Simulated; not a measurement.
# Cu: how conduction electrons shift the NMR lines

Cu in the tetragonal space group I4/mmm. In a metal the field turns over some spins near the Fermi level, and their density at a nucleus adds to the field there. This was computed with PBE, by applying a field of 400 T to the spins on a 32 × 32 × 32 k-mesh and dividing the contact field by it.

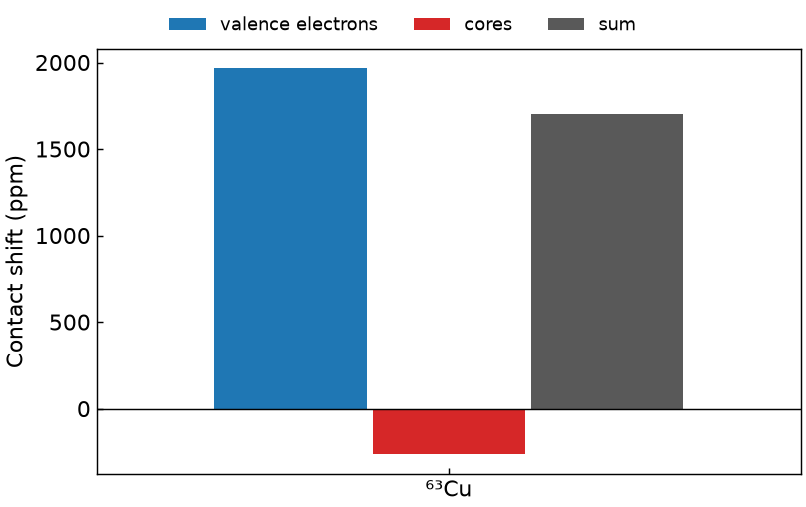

⁶³Cu has a contact shift of 1705 ppm (0.17 %). With only a 23 × 23 × 23 mesh the shift of Cu comes to 1415 ppm; such shifts need dense meshes. Cu normally takes another structure (Fm3̄m).

The underlying crystal structure is not the ambient form of Cu, or its cell was measured under non-ambient conditions.

Measured cost of this study's runs, whether or not they are used above (PBE, spin-polarised, Cu, 1 atom, cutoff 420 eV), all on 4 threads of Arm Neoverse V1, shared host:

| run | k-mesh | wall time |
| --- | --- | --- |
| SCF, fields at the nuclei and DOS | 32×32×32 | 23 s |
| SCF and fields at the nuclei | 23×23×23 | 10 s |
